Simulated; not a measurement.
# Which axis? Three views of ZrP₂

ZrP₂ in the orthorhombic space group Pnma, a = 6.416 Å, b = 3.480 Å and c = 8.723 Å. The picture shows the structure after relaxing cell and atoms with PBEsol.

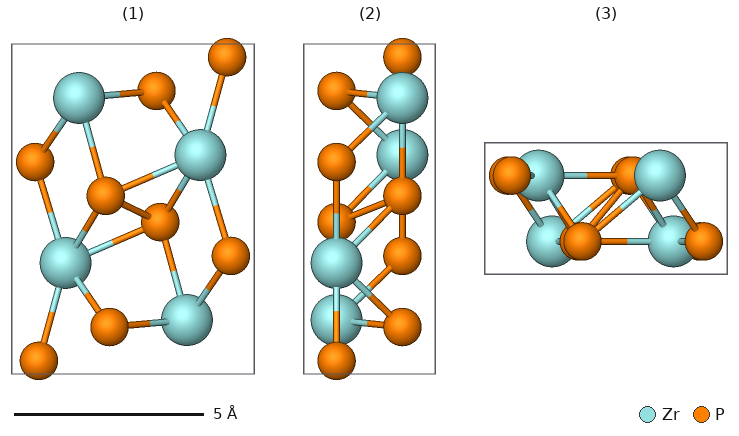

**Panel (1) looks down which axis?** Down b: its outline is spanned by a and c (6.42 by 8.72 Å), which the scale bar confirms.

**Panel (2) looks down which axis?** Down a: its outline is spanned by b and c (3.48 by 8.72 Å), which the scale bar confirms.

**Panel (3) looks down which axis?** Down c: its outline is spanned by a and b (6.42 by 3.48 Å), which the scale bar confirms.

The run (cell relaxation, PBEsol, ZrP2, 12 atoms, k-mesh 6×8×4, cutoff 420 eV) took 44 s on 8 threads of Arm Neoverse V2, shared host.
